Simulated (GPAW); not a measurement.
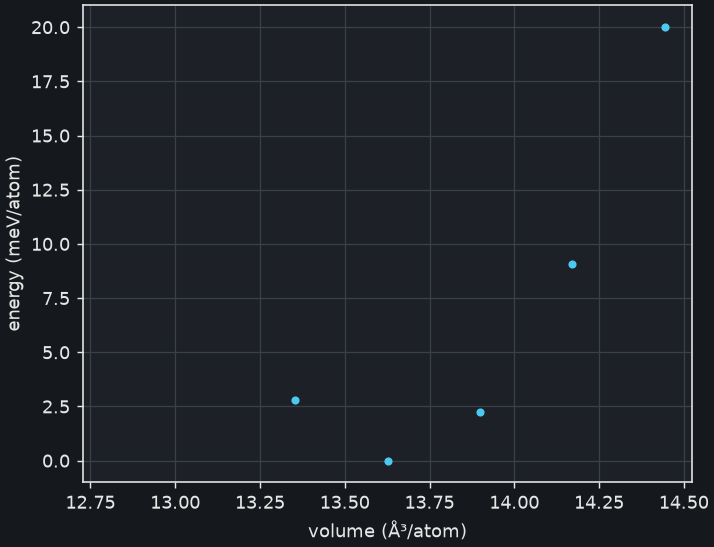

The figure shows the energy against volume for BAs, space group F-43m (No. 216).

The given structure:
```
As B
1.0
     0.00000    2.38850    2.38850
     2.38850    0.00000    2.38850
     2.38850    2.38850    0.00000
As B
1 1
Direct
  0.75000 0.75000 0.75000
  0.00000 0.00000 0.00000
```

How it was computed, with GPAW 26.7.0: PAW DFT in plane waves, on a grid or in atomic orbitals, no spin polarisation; energies at scaled volumes of the given cell, shape and fractions fixed, counted from the fit's minimum, third-order Birch-Murnaghan fit. Level: PBE0.

k mesh 4×4×4; occupations Fermi–Dirac; smearing width 0.05 eV; potentials GPAW PAW data sets (gpaw data 1.2.1); wave cutoff 600 eV; program settings basis pw.

The points at volume 12.81 Å³/atom and 13.08 Å³/atom are left out of the plot. What values does the calculation give there?

| volume (Å³/atom) | energy (meV/atom) |
| --- | --- |
| 12.81 | 25.66 |
| 13.08 | 11.15 |

Limits of the calculation: coarse k mesh.

Time and hardware: the PBE0 equation of state behind this (2 atoms in its input) took 37 min of wall time on one thread of Intel Xeon Platinum 8488C (Sapphire Rapids). The host was shared with other jobs.
